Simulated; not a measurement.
# GdSF (P4/nmm): the equilibrium volume, part 4 of 4

At what volume is GdSF (P4/nmm) free of pressure?

DFT r²SCAN, scalar-relativistic, plane waves, PAW (the target; the first runs use scalar-relativistic PBE). The steps go on from the part before.

## (5) Next volume: 16.819 Å³/atom, shape and atoms relaxed

input.yaml

```yaml
crystal:
  lattice:
    - [3.835047594, 0.0, 0.0]
    - [0.0, 3.835047594, 0.0]
    - [0.0, 0.0, 6.8612339133]
  atoms:
    - { symbol: Gd, position: [0.5, 0.0, 0.2286341278], spin: 7.61 }
    - { symbol: Gd, position: [0.0, 0.5, 0.7713658722], spin: 7.61 }
    - { symbol: S, position: [0.5, 0.0, 0.6466153166] }
    - { symbol: S, position: [0.0, 0.5, 0.3533846834] }
    - { symbol: F, position: [0.0, 0.0, 0.0] }
    - { symbol: F, position: [0.5, 0.5, 0.0] }
basis:
  ecutwfc: 500
  ecutrho_ratio: 4
kpoints:
  mp_grid: { grid: [6, 6, 4] }
hamiltonian:
  xc: r2scan
scf:
  occupations: { method: gaussian, width: 0.05 }
output:
  forces: true
  stress: true
  eigenvalues: true
  populations: true
magnetization:
  spin_polarized: true
relax:
  f_tol: 0.01
  max_steps: 40
  cell: { stress_tol: 0.1, fix: [volume] }
```

Command:

```bash
dft run input.yaml --threads 4 --pin off --max-ram 8192MiB --backend cpu --events-out ev --progress --plain --runs-dir out
```

The program printed:

```text
Warning: RAYON_NUM_THREADS=4 ignored (pool sized by the plan → 4); use --threads N
Gd: projections on atomic orbitals take those of the free atom [Kr 4d10] 4f7 5s2 5p6 5d1 6s2, of charge +0.00 (hamiltonian.pseudopotentials.projection_atoms); the dataset's partial waves leave at most 2.5e-4 of an orbital's norm unspanned inside its sphere
Engine: dft, x86_64-unknown-linux-gnu
Pseudopotentials: kind: paw
Pseudopotential: Gd, paw, valence charge 18, recommended cutoff 500 eV (meta_gga), Gd.paw
Pseudopotential: S, paw, valence charge 6, recommended cutoff 500 eV (meta_gga), S.paw
Pseudopotential: F, paw, valence charge 7, recommended cutoff 500 eV (meta_gga), F.paw
Functional definition: r2SCAN
  parameter k0 = 0.174
  parameter k1 = 0.065
  parameter a1 = 4.9479
  exchange = r2scan_x(k0 = k0, k1 = k1, a1 = a1)
  correlation = r2scan_c
Crystal: 6 atoms, lattice volume = 100.912 Å³
Basis set: ecut = 500 eV, 2529 PW (Γ), exchange–correlation on 120×120×216 points (64 copies of the dense FFT grid, shifted against one another)
Bands: 47, of which v1, the nominal top of the filled ones, is band 31 counted from 1 (30 counted from 0)
Symmetry: 16 space group operations
Space group: P4/nmm (ITA 129), of the structure as read, at distance tolerance 4.7e-5 Å
Magnetic group: BNS 129.411 (UNI 1071), of the structure as read, at distance tolerance 4.7e-5 Å
k-points: 30 of 144
Non-local potential: Gd, projectors of the file, l = 0: 3, l = 1: 2, l = 2: 2, l = 3: 3
Non-local potential: S, projectors of the file, l = 0: 2, l = 1: 2, l = 2: 2
Non-local potential: F, projectors of the file, l = 0: 2, l = 1: 2, l = 2: 1
PAW form: soft (Blöchl's): semilocal exchange-correlation on the pseudo side does not see the compensation charge
PAW frozen core: Gd, regenerated for the run's functional (the file was generated under x = pbe(κ = 0.804, μ = 0.2195149727645171), c = pbe(β = 0.06672455060314922))
PAW frozen core: S, regenerated for the run's functional (the file was generated under x = pbe(κ = 0.804, μ = 0.2195149727645171), c = pbe(β = 0.06672455060314922))
PAW frozen core: F, regenerated for the run's functional (the file was generated under x = pbe(κ = 0.804, μ = 0.2195149727645171), c = pbe(β = 0.06672455060314922))
PAW one-centre angular grid: Gd, 2702 points (default); XC on 224 Gauss nodes
PAW one-centre angular grid: S, 302 points (default); XC on 160 Gauss nodes
PAW one-centre angular grid: F, 302 points (default); XC on 160 Gauss nodes
Initial density: superposition of atomic densities (chi_scale 0.1, normalization cell, long waves kept (reshape's long-wave potential 0.88 eV rms))
Starting moments: Σ|m| = 15.22 μB on 2 of 6 sites
Initial wavefunctions: pseudopotential atomic-orbital guess
Functional: x = r2scan, c = r2scan; τ floored in thin density (d = 2e-4 eV/Å³)
SCF iter   1: F=—  HF=-22163.499351 eV  |F-HF|=—  |Δ(HF+E_count)|=         —  Δρ=2.09e-1 (↑2.09e-1 ↓2.01e-1)  dr2=2.96e2  dr2_τ=1.68e0  dr2_m=6.99e-2  M=13.745 μB ∫|m|=14.053 μB  β_m=1.00  ethr=3.10e-3  ⟨swp⟩=6.6  Hψ=11356  notcnv=0  defer=2
Mixer restart at iter 1: flushing history
preconditioner: auto → Kerker (q_TF=auto, 2.516 Å⁻¹)  [metal: Δε(μ)=0.013 eV  Ē_g=12.671 eV  σ=0.050 eV  W_gap=0.15  n_scr=36 (ndim 8)  ℏωp=28.2 eV  f_vac=0.000  D(μ)=8.09/eV (n_scr^D=108)]
spin=Collinear: Kerker preconditioning applied to the charge; magnetization (m = ρ↑ − ρ↓) channel mixes plain (no charge-response kernel on spin).
SCF iter   2: F=—  HF=-22139.286167 eV  |F-HF|=—  |Δ(HF+E_count)|=    2.42e1  Δρ=4.24e-2 (↑4.15e-2 ↓4.24e-2)  dr2=1.65e1  dr2_τ=8.49e-1  dr2_m=4.31e-1  M=14.000 μB ∫|m|=14.002 μB  β_m=1.00  ethr=3.10e-3  ⟨swp⟩=4.1  Hψ=8411  notcnv=0  defer=256  κ⁻¹=1.0e0(r=1)
preconditioner: auto → Resta (q_TF=auto, 2.516 Å⁻¹)  ε∞=5.7  [insulator: Δε(μ)=0.940 eV  Ē_g=13.000 eV  σ=0.050 eV  W_gap=1.00  n_scr=36 (ndim 8)  ℏωp=28.2 eV  f_vac=0.000  D(μ)=0.00/eV (n_scr^D=0)  ε∞_Penn≈5.7]
spin=Collinear: Resta preconditioning applied to the charge; magnetization (m = ρ↑ − ρ↓) channel mixes plain (no charge-response kernel on spin).
SCF iter   3: F=—  HF=-22138.703960 eV  |F-HF|=—  |Δ(HF+E_count)|=   5.82e-1  Δρ=2.38e-2 (↑2.35e-2 ↓2.38e-2)  dr2=9.42e0  dr2_τ=3.24e-2  dr2_m=1.30e-2  M=14.000 μB ∫|m|=14.003 μB  β_m=1.00  ethr=3.10e-3  ⟨swp⟩=3.1  Hψ=6097  notcnv=0  defer=257  κ⁻¹=1.1e-2(r=2)
SCF iter   4: F=—  HF=-22137.969081 eV  |F-HF|=—  |Δ(HF+E_count)|=   7.35e-1  Δρ=1.31e-2 (↑1.31e-2 ↓1.19e-2)  dr2=2.92e0  dr2_τ=1.46e-2  dr2_m=1.69e-2  M=14.000 μB ∫|m|=14.017 μB  β_m=1.00  ethr=3.10e-3  ⟨swp⟩=3.4  Hψ=6146  notcnv=0  defer=263  κ⁻¹=2.9e-3(r=3)
SCF iter   5: F=—  HF=-22137.798271 eV  |F-HF|=—  |Δ(HF+E_count)|=   1.71e-1  Δρ=1.19e-2 (↑1.19e-2 ↓1.01e-2)  dr2=6.73e-1  dr2_τ=5.03e-3  dr2_m=9.23e-3  M=14.000 μB ∫|m|=14.132 μB  β_m=1.00  ethr=3.10e-3  ⟨swp⟩=4.0  Hψ=5659  notcnv=0  defer=263  κ⁻¹=1.8e-4(r=4)
SCF iter   6: F=—  HF=-22137.678058 eV  |F-HF|=—  |Δ(HF+E_count)|=   1.20e-1  Δρ=6.46e-3 (↑5.03e-3 ↓6.46e-3)  dr2=1.44e-1  dr2_τ=1.69e-3  dr2_m=2.43e-3  M=14.000 μB ∫|m|=14.256 μB  β_m=1.00  ethr=1.09e-3  ⟨swp⟩=3.4  Hψ=5749  notcnv=0  defer=265  κ⁻¹=4.2e-5(r=5)
SCF iter   7: F=—  HF=-22137.636316 eV  |F-HF|=—  |Δ(HF+E_count)|=   4.17e-2  Δρ=2.70e-3 (↑2.67e-3 ↓2.70e-3)  dr2=3.08e-2  dr2_τ=4.03e-4  dr2_m=3.14e-4  M=14.000 μB ∫|m|=14.283 μB  β_m=1.00  ethr=2.33e-4  ⟨swp⟩=4.1  Hψ=5843  notcnv=0  defer=265  κ⁻¹=8.5e-6(r=6)
SCF iter   8: F=—  HF=-22137.656267 eV  |F-HF|=—  |Δ(HF+E_count)|=   2.00e-2  Δρ=1.55e-3 (↑1.48e-3 ↓1.55e-3)  dr2=6.46e-3  dr2_τ=1.06e-4  dr2_m=8.87e-6  M=14.000 μB ∫|m|=14.252 μB  β_m=1.00  ethr=4.97e-5  ⟨swp⟩=2.7  Hψ=5213  notcnv=0  defer=265  κ⁻¹=6.2e-6(r=7)
SCF iter   9: F=—  HF=-22137.665562 eV  |F-HF|=—  |Δ(HF+E_count)|=   9.30e-3  Δρ=9.09e-4 (↑8.12e-4 ↓9.09e-4)  dr2=3.28e-3  dr2_τ=4.75e-5  dr2_m=3.45e-5  M=14.000 μB ∫|m|=14.227 μB  β_m=1.00  ethr=1.04e-5  ⟨swp⟩=2.0  Hψ=5425  notcnv=0  defer=265  κ⁻¹=7.5e-7(r=8)
SCF iter  10: F=—  HF=-22137.665165 eV  |F-HF|=—  |Δ(HF+E_count)|=   3.97e-4  Δρ=4.24e-4 (↑3.63e-4 ↓4.24e-4)  dr2=7.39e-4  dr2_τ=9.04e-6  dr2_m=2.25e-6  M=14.000 μB ∫|m|=14.231 μB  β_m=1.00  ethr=5.29e-6  ⟨swp⟩=2.4  Hψ=4365  notcnv=0  defer=265  κ⁻¹=1.0e-5(r=8)
SCF iter  11: F=—  HF=-22137.664968 eV  |F-HF|=—  |Δ(HF+E_count)|=   1.97e-4  Δρ=1.41e-4 (↑1.41e-4 ↓1.23e-4)  dr2=6.12e-5  dr2_τ=9.48e-7  dr2_m=3.78e-7  M=14.000 μB ∫|m|=14.233 μB  β_m=1.00  ethr=1.19e-6  ⟨swp⟩=2.0  Hψ=4079  notcnv=0  defer=265  κ⁻¹=2.4e-6(r=8)
SCF iter  12: F=—  HF=-22137.664964 eV  |F-HF|=—  |Δ(HF+E_count)|=   3.86e-6  Δρ=7.07e-5 (↑5.73e-5 ↓7.07e-5)  dr2=9.22e-6  dr2_τ=2.79e-7  dr2_m=3.03e-7  M=14.000 μB ∫|m|=14.232 μB  β_m=1.00  ethr=9.88e-8  ⟨swp⟩=2.2  Hψ=4555  notcnv=0  defer=265  κ⁻¹=3.4e-6(r=8)
SCF iter  13: F=—  HF=-22137.664975 eV  |F-HF|=—  |Δ(HF+E_count)|=   1.09e-5  Δρ=3.15e-5 (↑2.99e-5 ↓3.15e-5)  dr2=2.22e-6  dr2_τ=2.94e-8  dr2_m=3.76e-8  M=14.000 μB ∫|m|=14.232 μB  β_m=1.00  ethr=1.49e-8  ⟨swp⟩=2.0  Hψ=4563  notcnv=0  defer=265  κ⁻¹=6.3e-7(r=8)
SCF iter  14: F=—  HF=-22137.664976 eV  |F-HF|=—  |Δ(HF+E_count)|=   1.03e-6  Δρ=1.76e-5 (↑1.76e-5 ↓1.55e-5)  dr2=7.39e-7  dr2_τ=1.60e-8  dr2_m=6.10e-9  M=14.000 μB ∫|m|=14.233 μB  β_m=1.00  ethr=3.58e-9  ⟨swp⟩=2.4  Hψ=4221  notcnv=0  defer=265  κ⁻¹=2.0e-6(r=8)
SCF iter  15: F=—  HF=-22137.664976 eV  |F-HF|=—  |Δ(HF+E_count)|=   7.80e-7  Δρ=6.04e-6 (↑6.04e-6 ↓5.72e-6)  dr2=4.36e-8  dr2_τ=2.12e-9  dr2_m=5.35e-9  M=14.000 μB ∫|m|=14.233 μB  β_m=1.00  ethr=1.19e-9  ⟨swp⟩=2.0  Hψ=4680  notcnv=0  defer=265  κ⁻¹=2.0e-6(r=8)
SCF iter  16: F=-22137.664977 eV  HF=-22137.664977 eV  |F-HF|=1.06e-8  |Δ(HF+E_count)|=   4.26e-8  Δρ=3.67e-6 (↑3.21e-6 ↓3.67e-6)  dr2=1.49e-8  dr2_τ=6.66e-10  dr2_m=1.63e-10  M=14.000 μB ∫|m|=14.233 μB  ethr=7.04e-11  ⟨swp⟩=11.2  Hψ=14773  notcnv=0
SCF 1 converged in 16 iterations: F = -22137.664977 eV  dr2 = 1.49e-8
relax step   1: F+E_penalty+E_count = -22137.66497654 eV  Δ(F+E_penalty+E_count) = +0.000e0 eV  max|allowed force component| = 6.158e-3 eV/Å  Δτ_max = 0.0000 Å  P = +0.003 GPa  Ω = 100.912 Å³  fix = [volume]  reactions: volume +0.003 GPa  (16 SCF iters, dr2 threshold 1.00e-7 eV, accepted)
Initial density: handed on by an earlier stage of this run
Starting moments: Σ|m| = 15.22 μB on 2 of 6 sites; this step starts from the density that it was given
Initial wavefunctions: pseudopotential atomic-orbital guess (no wavefunctions were taken with the density)
iter 1 solved again at ethr=5.04e-8 eV; its pass at ethr=3.10e-3 eV (dr2=3.12e-5 eV) is discarded
SCF iter   1: F=—  HF=-22137.664976 eV  |F-HF|=—  |Δ(HF+E_count)|=         —  Δρ=3.68e-6 (↑3.23e-6 ↓3.68e-6)  dr2=1.38e-8  dr2_τ=6.99e-10  dr2_m=3.84e-10  M=14.000 μB ∫|m|=14.233 μB  β_m=1.00  ethr=5.04e-8  ⟨swp⟩=4.0  Hψ=19164  notcnv=0
preconditioner: auto → Resta (q_TF=auto, 2.516 Å⁻¹)  ε∞=5.1  [insulator: Δε(μ)=1.444 eV  Ē_g=13.980 eV  σ=0.050 eV  W_gap=1.00  n_scr=36 (ndim 8)  ℏωp=28.2 eV  f_vac=0.000  D(μ)=0.00/eV (n_scr^D=0)  ε∞_Penn≈5.1]
spin=Collinear: Resta preconditioning applied to the charge; magnetization (m = ρ↑ − ρ↓) channel mixes plain (no charge-response kernel on spin).
SCF iter   2: F=—  HF=-22137.664977 eV  |F-HF|=—  |Δ(HF+E_count)|=   6.08e-7  Δρ=2.57e-6 (↑2.52e-6 ↓2.57e-6)  dr2=7.74e-9  dr2_τ=3.90e-10  dr2_m=4.83e-10  M=14.000 μB ∫|m|=14.233 μB  β_m=1.00  ethr=2.22e-11  ⟨swp⟩=3.2  Hψ=5674  notcnv=0  κ⁻¹=1.0e0(r=1)
SCF iter   3: F=—  HF=-22137.664977 eV  |F-HF|=—  |Δ(HF+E_count)|=   8.94e-9  Δρ=1.60e-6 (↑1.46e-6 ↓1.60e-6)  dr2=3.77e-9  dr2_τ=1.57e-10  dr2_m=2.06e-11  M=14.000 μB ∫|m|=14.233 μB  β_m=1.00  ethr=1.25e-11  ⟨swp⟩=2.0  Hψ=4058  notcnv=0  κ⁻¹=4.6e-1(r=2)
SCF iter   4: F=—  HF=-22137.664977 eV  |F-HF|=—  |Δ(HF+E_count)|=   6.15e-9  Δρ=6.33e-7 (↑6.21e-7 ↓6.33e-7)  dr2=5.71e-10  dr2_τ=1.75e-11  dr2_m=1.96e-10  M=14.000 μB ∫|m|=14.233 μB  β_m=1.00  ethr=6.09e-12  ⟨swp⟩=2.0  Hψ=4620  notcnv=0  κ⁻¹=4.2e-2(r=3)
SCF iter   5: F=—  HF=-22137.664977 eV  |F-HF|=—  |Δ(HF+E_count)|=  2.40e-10  Δρ=3.37e-7 (↑3.37e-7 ↓3.26e-7)  dr2=2.05e-10  dr2_τ=2.52e-12  dr2_m=1.98e-12  M=14.000 μB ∫|m|=14.233 μB  β_m=1.00  ethr=1.00e-12  ⟨swp⟩=3.8  Hψ=10570  notcnv=0  κ⁻¹=1.1e-2(r=4)
SCF iter   6: F=-22137.664977 eV  HF=-22137.664977 eV  |F-HF|=4.37e-11  |Δ(HF+E_count)|=  5.46e-11  Δρ=2.23e-7 (↑1.90e-7 ↓2.23e-7)  dr2=7.96e-11  dr2_τ=8.44e-13  dr2_m=5.53e-13  M=14.000 μB ∫|m|=14.233 μB  ethr=1.00e-12  ⟨swp⟩=4.0  Hψ=7240  notcnv=0
SCF 2 converged in 6 iterations: F = -22137.664977 eV  dr2 = 7.96e-11
relax step   2: F+E_penalty+E_count = -22137.66497654 eV  Δ(F+E_penalty+E_count) = -7.538e-9 eV  max|allowed force component| = 6.192e-3 eV/Å  Δτ_max = 0.0000 Å  P = +0.003 GPa  Ω = 100.912 Å³  fix = [volume]  reactions: volume +0.003 GPa  stress off target by 2.59e-2 GPa on what of the cell is left free  SCF on the basis re-selected at this cell (its energy is not comparable with the rows above)  (6 SCF iters)
basis re-selected at this cell: Δ(F+E_penalty+E_count) = -7.538e-9 eV, ΔP = +0.000 GPa vs the last step (what re-selecting the basis moved, of the pressure what is left beyond the Pulay correction that the steps carried, after the strain that the cell walked since its last selection, with what the two solves' SCF thresholds leave and, on support functions, any second-order correction that the steps lacked; it is no measure of the basis error at this ecutwfc). This SCF's stress stands 2.59e-2 GPa from its target on what of the cell is left free (relax.cell.stress_tol is 1.00e-1 GPa) and its largest allowed force component is 6.19e-3 eV/Å (relax.f_tol is 1.00e-2 eV/Å): within both
SCF converged after 6 iterations
Stability not checked: this state was not tested for a lower state beside it, because the mixer in use, unlike msr1, does not test its closes by its own steps (another_mixer; see scf.mixing.algorithm and scf.lower_state_search)
Magnetization: 14.0000 μB (38.0000 up, 24.0000 down)
Absolute magnetization: 14.2332 μB (∫|ρ↑−ρ↓|, with the PAW one-centre terms)
Spin contamination: 0.0273 ħ² per cell (⟨S²⟩ above its minimum at these occupations)
Per-site moments (μB) at R_I (Å): [(6.921469159537996, 1.021947881449605), (6.921469159537999, 1.0219478814496048), (-0.04216583885042448, 1.1730119844550841), (-0.04216583885042684, 1.1730119844550841), (-0.005067640598818295, 1.0219478814496048), (-0.005067640598817938, 1.0219478814496048)]
Free energy (F): -22137.664977 eV
Harris-Foulkes:  -22137.664977 eV  (|F-HF|=4.37e-11)
Internal energy: -22137.664977 eV  (E = F + TS)
E sigma→0 (E₀):  -22137.664977 eV
Fermi energy:    11.578614 eV
--- Per-component energies (eV) ---
  E_band       = -61.328777
  E_kinetic    = 1437.429915
  E_local      = -5601.513245  (includes V_loc(G=0)·N_el)
  E_nonlocal   = 773.568523
  E_hartree    = 2303.087145
  E_xc         = -798.264930
  E_vxc        = -992.434758  (∫ρ·V_xc dr)
  E_paw        = -14562.080283  (= ΣΔE_a)
  E_vpaw       = -339.955485  (= ΣTr[D̂ρ^β])
  E_aug_tail   = 0.002123  (compensation charges beyond the density's cutoff)
  E_vtau       = 55.400192  (kinetic-family band-sum trace: ∫τ·v_τ [+ j·A + Jᵃ·Aᵃ] dr)
  E_ewald      = -5690.290557
  E_core_change = 0.396334  (= ΣΔE_core)
  E_smearing   = -0.000000  (= −TS)
  E_closure    = 0.000000  (closes the sum)
  Σ components = -22137.664977   (vs F -22137.664977, Δ=0.00e0)
--- Forces (eV/Å), atoms counted from 1 ---
  atom   1  Gd    -0.00000000     0.00000000     0.00235305
  atom   2  Gd     0.00000000     0.00000000    -0.00235305
  atom   3  S      0.00000000     0.00000000    -0.00619218
  atom   4  S     -0.00000000     0.00000000     0.00619218
  atom   5  F     -0.00000000     0.00000000     0.00000000
  atom   6  F      0.00000000     0.00000000     0.00000000
  max |Σ_I F_I| component: 0.00e0 eV/Å
--- Stress (GPa, compression-positive) ---
        0.016217       0.000000      -0.000000
        0.000000       0.016217      -0.000000
       -0.000000      -0.000000      -0.022678
  P = ⅓ Tr σ = 0.0033 GPa (0.033 kbar)
--- Band table (eV; the first three rows and the last of 60) ---
  k-point 0 ↑: bands = ["-35.1630", "-35.1508", "-15.0217", "-14.1012", "-11.8171", "-11.8171", "-11.8158", "-11.7666", "-11.7666", "-11.4212", "-1.6019", "-0.7773", "4.2960", "4.2960", "4.6250", "4.7126", "5.7712", "5.7712", "6.4024", "6.4024", "6.4560", "6.4690", "6.4795", "6.4846", "6.4846", "6.4893", "6.5488", "6.5488", "6.6208", "6.6532", "6.7123", "6.7123", "7.8770", "9.2277", "9.2277", "10.5564", "10.8560", "10.8560", "12.3000", "14.0817", "14.6579", "14.9180", "15.1843", "15.4482", "16.5387", "16.5387", "16.9711"]
  k-point 1 ↑: bands = ["-35.1623", "-35.1516", "-15.0203", "-14.1012", "-11.8547", "-11.8131", "-11.8131", "-11.7706", "-11.7706", "-11.3807", "-1.6583", "-0.7033", "4.2977", "4.2977", "4.5786", "4.7108", "5.7641", "5.7641", "6.4055", "6.4055", "6.4652", "6.4700", "6.4700", "6.4713", "6.4845", "6.4870", "6.5585", "6.5585", "6.5803", "6.6116", "6.7135", "6.7135", "8.0596", "9.2627", "9.2627", "10.1852", "10.8313", "10.8313", "12.5032", "13.7947", "14.7280", "15.0594", "15.1004", "16.1289", "16.5897", "16.5897", "17.2689"]
  k-point 2 ↑: bands = ["-35.1614", "-35.1525", "-15.0189", "-14.1012", "-11.8878", "-11.8082", "-11.8082", "-11.7756", "-11.7756", "-11.3459", "-1.7076", "-0.6357", "4.2993", "4.2993", "4.5298", "4.7090", "5.7571", "5.7571", "6.4104", "6.4104", "6.4554", "6.4554", "6.4745", "6.4836", "6.4902", "6.4969", "6.4975", "6.5665", "6.5665", "6.6017", "6.7146", "6.7146", "8.2850", "9.2991", "9.2991", "9.7927", "10.8048", "10.8048", "12.8715", "13.3471", "14.8882", "14.9265", "15.2362", "16.6732", "16.6732", "16.7790", "17.1157"]
  k-point 29 ↓: bands = ["-31.4735", "-31.4735", "-14.5960", "-14.5960", "-9.4886", "-9.4886", "-9.3311", "-9.3311", "-9.1044", "-9.1044", "-0.8284", "-0.8284", "4.0893", "4.0893", "5.1919", "5.1919", "6.2102", "6.2102", "7.5305", "7.5305", "9.3812", "9.3812", "9.7771", "9.7771", "13.4861", "13.4861", "13.5429", "13.5429", "13.5513", "13.5513", "13.6047", "13.6047", "13.6706", "13.6706", "13.6735", "13.6735", "13.6955", "13.6955", "16.9448", "16.9448", "17.7236", "17.7236", "18.1332", "18.1332", "18.4783", "18.4783", "18.7244"]
--- Relaxed structure (1 steps of the walk, 1 accepted, 1 SCFs on fresh bases) ---
  F+E_penalty+E_count = -22137.66497654 eV   max|allowed force component| = 6.192e-3 eV/Å   (the final SCF, on the basis selected at the relaxed cell)
  cell:  # Å, volume = 100.9122 Å³
    - [3.835047594, 0.0, 0.0]
    - [0.0, 3.835047594, 0.0]
    - [0.0, 0.0, 6.8612339133]
  atoms:
    - { symbol: Gd, position: [0.49999999999999994, 0.0, 0.22863412780000003] }
    - { symbol: Gd, position: [0.0, 0.49999999999999994, 0.7713658722000001] }
    - { symbol: S, position: [0.49999999999999994, 0.0, 0.6466153166] }
    - { symbol: S, position: [0.0, 0.49999999999999994, 0.35338468340000007] }
    - { symbol: F, position: [0.0, 0.0, 0.0] }
    - { symbol: F, position: [0.49999999999999994, 0.49999999999999994, 0.0] }
--- Löwdin populations: 6 sites ---
  site symbol       q [e]    m [muB]
     0     Gd     17.0684     7.0415
     1     Gd     17.0684     7.0415
     2      S      6.4098    -0.0465
     3      S      6.4098    -0.0465
     4      F      7.4554    -0.0010
     5      F      7.4554    -0.0010
  spilling = 0.002141 (of n_electrons = 62.000000)
```

Run time: 25 s. Hardware: 4 threads of Intel Xeon Platinum 8488C (Sapphire Rapids), shared host; peak memory 0.92 GiB.

How the relaxation went:

```tsv
step	energy from step 1 (meV/atom)	largest force component (eV/Å)	pressure (GPa)	volume (Å³/atom)
1	0.0	0.006	0.00	16.819
2	0.0	0.006	0.00	16.819
```

Step 1 is the start. Step 2 repeats the geometry before it on a plane-wave basis chosen anew for the final cell, which leaves the energy as it was. The run keeps the 16 symmetry operations that it found, so it can't reach a distortion that breaks them.

Read off: volume 16.819 Å³/atom, pressure 0.00 GPa, mesh gap 1.44 eV, moments in the atoms' spheres Gd 6.92 μB.

## (6) The volume search in one table

```tsv
step	level	mesh	relaxed	volume (Å³/atom)	pressure (GPa)
2	PBE	6×6×4	all	17.085	-0.01
3	r²SCAN	6×6×4	shape, atoms	17.085	-1.69
4	r²SCAN	6×6×4	shape, atoms	16.892	-0.48
5	r²SCAN	6×6×4	shape, atoms	16.819	0.00
```

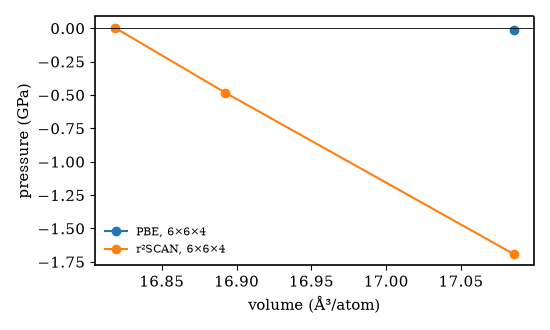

Pressure against volume, run by run.

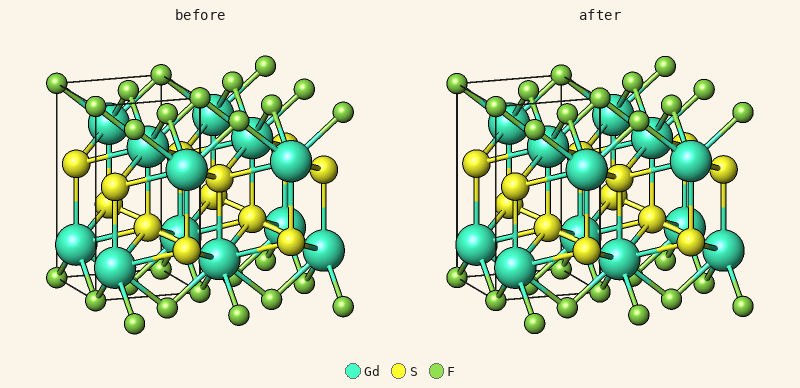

The structure before (left) and after (right), at one scale.

The cell before and after:

| cell as typed | before | after | change |
| --- | --- | --- | --- |
| a (Å) | 3.842 | 3.835 | -0.2 % |
| b (Å) | 3.842 | 3.835 | -0.2 % |
| c (Å) | 6.876 | 6.861 | -0.2 % |
| volume (Å³/atom) | 16.919 | 16.819 | -0.6 % |
| shortest distance (Å) | 2.486 | 2.477 | -0.4 % |
| space group | P4/nmm | P4/nmm | same |

## (7) What came out

This closing draws on all 4 parts. Changes of volume or cell count from the first structure of part 1.

```
               quantity                                                                      value
                 volume                                                             16.819 Å³/atom
               pressure                                                                   0.00 GPa
      conventional cell  a = 3.835 Å, b = 3.835 Å, c = 6.861 Å, α = 90.00°, β = 90.00°, γ = 90.00°
        gap on the mesh                                                                    1.44 eV
spin moments in spheres                                                                 Gd 6.92 μB
```

Over the 4 runs shown the cell moved from 16.92 to 16.82 Å³/atom, a change of -0.6 %, where the pressure is zero within 0.01 GPa. r²SCAN puts the volume about 2 % below the PBE estimate. No U or exact exchange acts on the open f shell of Gd, so the gap holds for this level alone and is likely too small. Spin–orbit coupling is left out, though the cell holds Gd; it splits the 4f levels.
